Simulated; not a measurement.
**Al₂H+ (singlet): one geometry, many settings**

What do other methods and options give for Al₂H+ (singlet) at this geometry, and how long do they take?

The runs use an electronic-structure code, Gaussian basis; the settings change from run to run.

23 further runs of the same task are left out: 8 that didn't finish, 15 set aside as unsound or not needed.

## (1) The system

The geometry is a PBE0/def2-TZVP stationary point (not a proven minimum) of the parent state, kept for this charge and spin.

3 atoms, charge 1, spin multiplicity 1.

Atoms are counted from 1 here; the program's logs count them from 0.

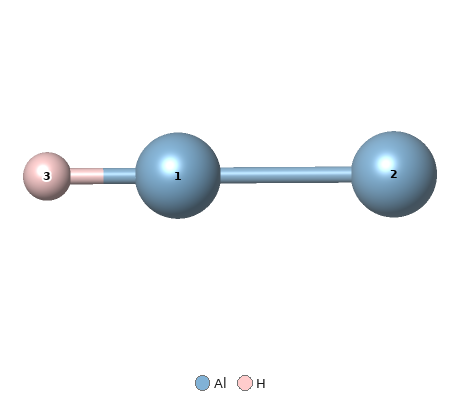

The structure; aluminium light blue, hydrogen pink; atoms are numbered from 1 in the order of the file.

## (2) CASCI(2,7)/6-31G

The input, in.yaml:

```yaml
crystal:
  periodic: [false, false, false]
  atoms:
    - {symbol: Al, position_ang: [0.000000, 0.000000, 0.352569]}
    - {symbol: Al, position_ang: [0.000000, 0.000000, -2.324369]}
    - {symbol: H, position_ang: [0.000000, 0.000000, 1.971799]}
basis:
  gaussian: {orbitals: 6-31G}
total_charge: 1
correlation: {active_space: {window: {electrons: 2, orbitals: 7}, fixed_orbitals: true}}
```

Launch:

```bash
dft run in.yaml --threads 1 --pin off --events-out ev --progress --plain --max-ram 2393MiB
```

The program printed:

```text
Functional definition: HF
  name "HF"
  cite "Fock, Z. Phys. 61, 126 (1930) doi:10.1007/BF01340294"
  parent pbe
  exchange = exact_x
  correlation = 0
308 factors; integrals over basis functions are off by at most 1.4e-4 eV
mean field evaluation 1: about -13172.3200 eV, gradient 7.8e0 eV
mean field evaluation 2: about -13172.3193 eV, gradient 7.7e0 eV
mean field evaluation 4: about -13172.8549 eV, gradient 5.7e-1 eV
mean field evaluation 8: about -13172.8582 eV, gradient 1.1e-4 eV
mean field -13172.85824970 eV, -484.0936117926 hartree, gradient 2.8e-6 eV, S^2 0.000000; 0 other end points of the search recorded, 0 dependent functions left out
reference -13172.85824970 eV, -484.0936117926 hartree; 13, 13 occupied and 15, 15 virtual orbitals, 308 factors
state -13173.11163147 eV, -484.1029234008 hartree
Total energy: -13173.11163147 eV, -484.1029234008 hartree
```

Wall time 0.31 s (1 thread of AMD EPYC, shared host).

From the report: 17 determinants; active occupations 1.95, 0.02, 0.01, 0.01, 0.00, 0.00, 0.00.

## (3) BCCD on UHF/def2-SVP

in.yaml, as its differences from that of step 2:

```diff
@@ -7,4 +7,7 @@
 basis:
-  gaussian: {orbitals: 6-31G}
+  gaussian: {orbitals: def2-SVP}
 total_charge: 1
-correlation: {active_space: {window: {electrons: 2, orbitals: 7}, fixed_orbitals: true}}
+magnetization: {spin_polarized: true, initial_magnetization: 0}
+hamiltonian: {pseudopotentials: {relativity: scalar}}
+correlation: {method: bccd, electrons: valence}
+accuracy: high
```

Same command.

The program printed:

```text
Functional definition: HF
  name "HF"
  cite "Fock, Z. Phys. 61, 126 (1930) doi:10.1007/BF01340294"
  parent pbe
  exchange = exact_x
  correlation = 0
671 factors; integrals over basis functions are off by at most 3.7e-9 eV
mean field evaluation 1: about -13190.6135 eV, gradient 6.0e0 eV
mean field evaluation 2: about -13190.6145 eV, gradient 6.0e0 eV
mean field evaluation 4: about -13191.2321 eV, gradient 5.1e-1 eV
mean field evaluation 8: about -13191.2382 eV, gradient 2.3e-7 eV
mean field evaluation 16: about -13191.2687 eV, gradient 1.5e-1 eV
mean field evaluation 32: about -13191.2382 eV, gradient 3.5e-3 eV
mean field evaluation 64: about -13189.9376 eV, gradient 1.4e-1 eV
mean field evaluation 96: about -13190.1350 eV, gradient 1.5e0 eV
mean field evaluation 128: about -13191.1823 eV, gradient 9.8e-1 eV
mean field evaluation 160: about -13189.9380 eV, gradient 1.1e-1 eV
mean field evaluation 192: about -13187.2713 eV, gradient 2.7e-3 eV
mean field -13191.27289452 eV, -484.7703375077 hartree, gradient 2.0e-8 eV, S^2 0.306822; 7 other end points of the search recorded, 0 dependent functions left out
determinant -13191.27289452 eV, -484.7703375077 hartree, with singles and doubles -13194.28616096 eV, -484.8810730069 hartree
determinant -13189.93852221 eV, -484.7213002297 hartree, with singles and doubles -13192.59369803 eV, -484.8188761415 hartree
10 core orbitals not correlated: weight in the atoms' cores, before any rotation towards them, 1.000 or more for the frozen orbitals, at most 0.000 for the correlated occupied ones
reference -13191.27289452 eV, -484.7703375077 hartree; 3, 3 occupied and 28, 28 virtual orbitals, 671 factors
second order -2.03221916 eV of doubles, -0.00000000 eV of singles
cycle   1  -3.07487964 eV  change   -6.2e-2 eV  update   3.0e-2
cycle   2  -3.03775560 eV  change    3.7e-2 eV  update   1.4e-2
cycle   3  -3.02406085 eV  change    1.4e-2 eV  update   8.9e-3
cycle   4  -3.02257975 eV  change    1.5e-3 eV  update   5.9e-3
cycle   5  -3.02426395 eV  change   -1.7e-3 eV  update   3.9e-3
cycle   6  -3.02477602 eV  change   -5.1e-4 eV  update   1.8e-3
cycle   7  -3.02482384 eV  change   -4.8e-5 eV  update   7.3e-4
cycle   8  -3.02493034 eV  change   -1.1e-4 eV  update   3.0e-4
cycle   9  -3.02499843 eV  change   -6.8e-5 eV  update   1.5e-4
cycle  10  -3.02499374 eV  change    4.7e-6 eV  update   6.2e-5
cycle  11  -3.02498516 eV  change    8.6e-6 eV  update   2.3e-5
cycle  12  -3.02498828 eV  change   -3.1e-6 eV  update   1.0e-5
cycle  13  -3.02499027 eV  change   -2.0e-6 eV  update   5.0e-6
cycle  14  -3.02499068 eV  change   -4.1e-7 eV  update   2.4e-6
cycle  15  -3.02499074 eV  change   -5.7e-8 eV  update   1.3e-6
cycle  16  -3.02499099 eV  change   -2.5e-7 eV  update   7.5e-7
cycle  17  -3.02499106 eV  change   -6.9e-8 eV  update   4.5e-7
cycle  18  -3.02499117 eV  change   -1.1e-7 eV  update   3.7e-7
cycle  19  -3.02499125 eV  change   -7.7e-8 eV  update   2.8e-7
cycle  20  -3.02499129 eV  change   -4.1e-8 eV  update   1.5e-7
cycle  21  -3.02499129 eV  change    1.3e-9 eV  update   8.2e-8
cycle  22  -3.02499131 eV  change   -2.6e-8 eV  update   6.4e-8
cycle  23  -3.02499154 eV  change   -2.3e-7 eV  update   1.2e-7
cycle  24  -3.02499153 eV  change    1.4e-8 eV  update   5.3e-8
cycle  25  -3.02499152 eV  change    4.8e-9 eV  update   2.0e-8
cycle  26  -3.02499152 eV  change    3.2e-9 eV  update   1.0e-8
cycle  27  -3.02499152 eV  change   9.4e-11 eV  update   5.5e-9
cycle  28  -3.02499152 eV  change   2.8e-10 eV  update   3.1e-9
cycle  29  -3.02499152 eV  change  -1.5e-10 eV  update   1.7e-9
cycle  30  -3.02499152 eV  change  -5.1e-10 eV  update   1.0e-9
cycle  31  -3.02499152 eV  change  -5.5e-10 eV  update  6.3e-10
Total energy: -13194.29788604 eV, -484.8815038956 hartree
Relativity: scalar
```

It took 6.5 s on 1 thread of AMD EPYC, shared host.

From the report: ⟨S²⟩ of the determinant 0.307 (pure singlet: 0.00); correlation -3.0250 eV; largest double amplitude 0.09.

## (4) MP2 on RHF/def2-SVPD

The input, in.yaml:

```yaml
crystal:
  periodic: [false, false, false]
  atoms:
    - {symbol: Al, position_ang: [0.000000, 0.000000, 0.352569]}
    - {symbol: Al, position_ang: [0.000000, 0.000000, -2.324369]}
    - {symbol: H, position_ang: [0.000000, 0.000000, 1.971799]}
basis:
  gaussian: {orbitals: def2-SVPD}
total_charge: 1
magnetization: {spin_polarized: false}
correlation: {method: mp2, electrons: outside_noble_gas}
scf: {lower_state_search: off}
output: {forces: true}
```

The command is unchanged.

The program printed:

```text
Functional definition: HF
  name "HF"
  cite "Fock, Z. Phys. 61, 126 (1930) doi:10.1007/BF01340294"
  parent pbe
  exchange = exact_x
  correlation = 0
these checks for a lower state are left out or cut short: starts, cluster_reference, orbital_swaps, neighbouring_geometries, increment
503 factors; integrals over basis functions are off by at most 1.1e-3 eV
mean field evaluation 1: about -13169.0561 eV, gradient 8.5e0 eV
mean field evaluation 2: about -13169.0570 eV, gradient 8.5e0 eV
mean field evaluation 4: about -13169.6905 eV, gradient 7.6e-1 eV
mean field evaluation 8: about -13169.6978 eV, gradient 2.6e-4 eV
mean field -13169.69776486 eV, -483.9774661169 hartree, gradient 2.8e-6 eV, S^2 0.000000; 0 other end points of the search recorded, 0 dependent functions left out; unrestricted orbitals would lower it
10 core orbitals not correlated: weight in the atoms' cores, before any rotation towards them, 1.000 or more for the frozen orbitals, at most 0.000 for the correlated occupied ones
reference -13169.69776486 eV, -483.9774661169 hartree; 3, 3 occupied and 43, 43 virtual orbitals, 503 factors
second order -2.30127686 eV of doubles, -0.00000000 eV of singles
the calculation of the forces begins
Total energy: -13171.99904172 eV, -484.0620364816 hartree
Atom 0 at     0.000000     0.000000     0.352569 Å, force     0.000000     0.000000     2.077773 eV/Å
Atom 1 at     0.000000     0.000000    -2.324369 Å, force    -0.000000    -0.000000    -1.575098 eV/Å
Atom 2 at     0.000000     0.000000     1.971799 Å, force     0.000000     0.000000    -0.502675 eV/Å
Dipole moment:    -0.000000     0.000000     0.026422 e Å
Checks for a lower state left out: starts, cluster_reference, orbital_swaps, neighbouring_geometries, increment
```

Run time: 0.83 s. Hardware: 1 thread of AMD EPYC, shared host.

## (5) MP2 on UHF/6-31++G**

The input, in.yaml:

```yaml
crystal:
  periodic: [false, false, false]
  atoms:
    - {symbol: Al, position_ang: [0.000000, 0.000000, 0.352569]}
    - {symbol: Al, position_ang: [0.000000, 0.000000, -2.324369]}
    - {symbol: H, position_ang: [0.000000, 0.000000, 1.971799]}
basis:
  gaussian: {orbitals: "6-31++G**"}
total_charge: 1
magnetization: {spin_polarized: true, initial_magnetization: 0}
correlation: {method: mp2, electrons: valence}
scf: {lower_state_search: full}
```

The command is unchanged.

The program printed:

```text
Functional definition: HF
  name "HF"
  cite "Fock, Z. Phys. 61, 126 (1930) doi:10.1007/BF01340294"
  parent pbe
  exchange = exact_x
  correlation = 0
419 factors; integrals over basis functions are off by at most 1.6e-3 eV
mean field evaluation 1: about -13172.6074 eV, gradient 6.5e0 eV
mean field evaluation 2: about -13172.6131 eV, gradient 6.5e0 eV
mean field evaluation 4: about -13173.3371 eV, gradient 6.1e-1 eV
mean field evaluation 8: about -13173.3463 eV, gradient 4.3e-4 eV
mean field evaluation 16: about -13173.3749 eV, gradient 2.9e-1 eV
mean field evaluation 32: about -13172.6074 eV, gradient 6.5e0 eV
mean field evaluation 64: about -13173.3764 eV, gradient 4.9e-2 eV
mean field -13173.38565734 eV, -484.1129936659 hartree, gradient 1.2e-6 eV, S^2 0.320379; 6 other end points of the search recorded, 0 dependent functions left out
10 core orbitals not correlated: weight in the atoms' cores, before any rotation towards them, 1.000 or more for the frozen orbitals, at most 0.000 for the correlated occupied ones
reference -13173.38565734 eV, -484.1129936659 hartree; 3, 3 occupied and 39, 39 virtual orbitals, 419 factors
second order -2.00957759 eV of doubles, -0.00000000 eV of singles
Total energy: -13175.39523493 eV, -484.1868442800 hartree
```

It took 2.1 s on 1 thread of AMD EPYC, shared host.

From the report: ⟨S²⟩ of the determinant 0.320 (pure singlet: 0.00).

## (6) CCSD/def2-mTZVP

in.yaml, as its differences from that of step 5:

```diff
@@ -7,6 +7,6 @@
 basis:
-  gaussian: {orbitals: "6-31++G**"}
+  gaussian: {orbitals: def2-mTZVP}
 total_charge: 1
 magnetization: {spin_polarized: true, initial_magnetization: 0}
-correlation: {method: mp2, electrons: valence}
-scf: {lower_state_search: full}
+hamiltonian: {xc: {name: PBE0}}
+correlation: {method: ccsd, electrons: valence}
```

The command is unchanged.

The program printed:

```text
Functional definition: PBE0
  name "PBE0"
  cite "Adamo & Barone, J. Chem. Phys. 110, 6158 (1999) doi:10.1063/1.478522"
  cite "Perdew, Burke & Ernzerhof, Phys. Rev. Lett. 77, 3865 (1996) doi:10.1103/PhysRevLett.77.3865"
  parent pbe
  parameter a = 0.25
  parameter kappa = 0.804
  parameter beta = 0.06672455060314922
  exchange = (1 - a)*pbe_x(kappa = kappa, mu = beta*pi^2/3) + a*exact_x
  correlation = pbe_c(beta = beta)
421 factors; integrals over basis functions are off by at most 6.3e-4 eV
mean field evaluation 1: about -13194.3517 eV, gradient 8.3e0 eV
mean field evaluation 2: about -13194.3847 eV, gradient 8.3e0 eV
mean field evaluation 4: about -13195.1595 eV, gradient 8.1e-1 eV
mean field evaluation 8: about -13195.1653 eV, gradient 3.8e-3 eV
mean field evaluation 16: about -13194.6237 eV, gradient 2.4e0 eV
mean field evaluation 32: about -13195.1653 eV, gradient 1.2e-6 eV
mean field -13195.16532881 eV, -484.9133818296 hartree, gradient 1.2e-6 eV, S^2 0.000000; 4 other end points of the search recorded, 0 dependent functions left out
10 core orbitals not correlated: weight in the atoms' cores, before any rotation towards them, 1.000 or more for the frozen orbitals, at most 0.000 for the correlated occupied ones
reference -13173.87644121 eV, -484.1310296403 hartree; 3, 3 occupied and 34, 34 virtual orbitals, 421 factors
second order -1.97679452 eV of doubles, -0.09325110 eV of singles
cycle   1  -2.51236284 eV  change   -4.4e-1 eV  update   7.5e-2
cycle   2  -2.76599174 eV  change   -2.5e-1 eV  update   3.5e-2
cycle   3  -2.78331976 eV  change   -1.7e-2 eV  update   1.0e-2
cycle   4  -2.78714628 eV  change   -3.8e-3 eV  update   4.4e-3
cycle   5  -2.78774118 eV  change   -5.9e-4 eV  update   1.7e-3
cycle   6  -2.78733401 eV  change    4.1e-4 eV  update   7.1e-4
cycle   7  -2.78739736 eV  change   -6.3e-5 eV  update   3.0e-4
cycle   8  -2.78753744 eV  change   -1.4e-4 eV  update   9.1e-5
cycle   9  -2.78751782 eV  change    2.0e-5 eV  update   3.3e-5
cycle  10  -2.78750208 eV  change    1.6e-5 eV  update   1.2e-5
cycle  11  -2.78750156 eV  change    5.2e-7 eV  update   4.0e-6
Total energy: -13176.66394277 eV, -484.2334684331 hartree
```

Run time: 3.7 s. Hardware: 1 thread of AMD EPYC, shared host.

From the report: ⟨S²⟩ of the determinant 0.000 (pure singlet: 0.00); correlation -2.7875 eV; T1 0.014; largest double amplitude 0.10. The orbitals are Kohn-Sham ones, so correlation energy and T1 don't compare with those on Hartree-Fock orbitals.

[end of part 1 of 2]
